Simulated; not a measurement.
# Gd₃SnC: which moments are parallel?

Gd₃SnC (space group Pm3̄m, No. 221). Collinear spins, LDA+U. Arrows show the moments; their direction in space is only a way to draw them. Other atoms are drawn small. Thin lines mark a cell that repeats in the calculation.

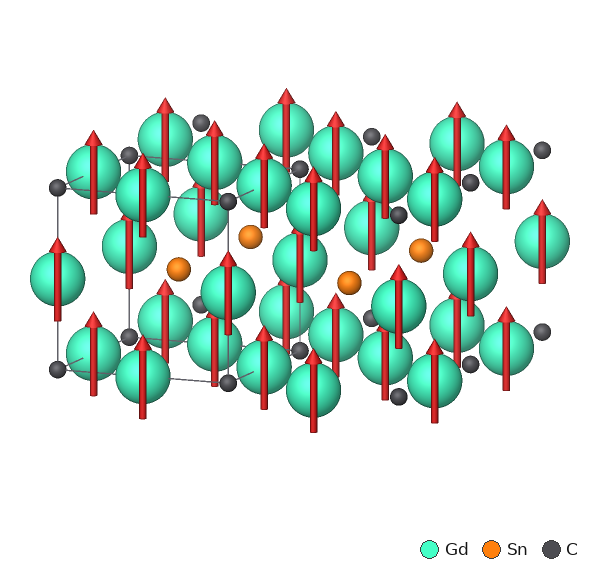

The Gd atoms carry 6.97 μB each, as the program attributes them to the atoms. Weaker moments, up to 0.17 μB on C, have no arrow. All Gd moments point the same way: the order is ferromagnetic. Whether this order is the lowest in energy takes runs of other orders to tell.

Cost of the run (SCF, LDA+U, spin-polarised, Gd3SnC, 5 atoms, k-mesh 8×8×8, cutoff 420 eV): 13 s of wall time on 4 threads of Arm Neoverse V2, shared host.
